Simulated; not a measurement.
# Electron bands of CdSe

Cadmoselite (CdSe) in the hexagonal space group P6₃mc; a = 4.300 Å and c = 7.020 Å. The plot shows bands computed with PBEsol (a plane-wave cutoff of 294 eV and 9 × 9 × 6 k-points). Dots are the computed points. Zero is the top of the valence band.

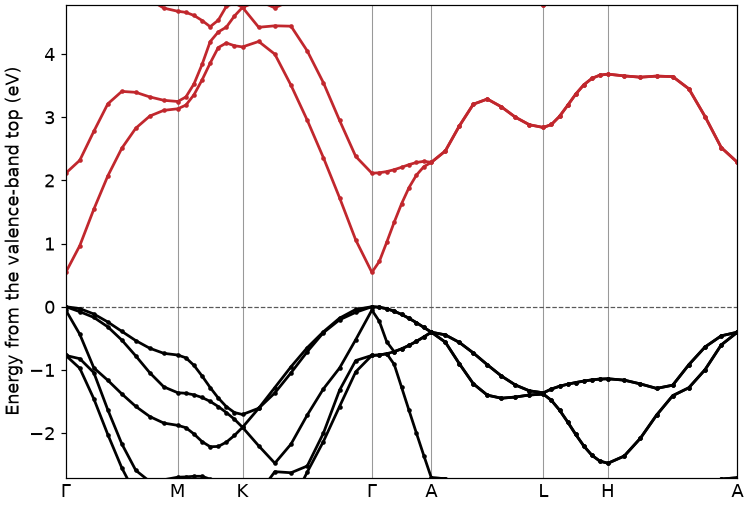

Both band edges lie at Γ on this path. The gap is 0.54 eV and direct on this path, to within 0.01 eV. Gaps from PBEsol tend to fall short of measured ones, often by a third or more. Spin–orbit coupling isn't included.

Run times and hardware (PBEsol, CdSe, 4 atoms, k-mesh 9×9×6, cutoff 294 eV), all on 4 threads of Arm Neoverse V2, shared host:

| run | dense mesh | wall time |
| --- | --- | --- |
| SCF | – | 3.2 s |
| SCF, dense-mesh levels and bands, from a saved state | 18×18×8 | 13 s |
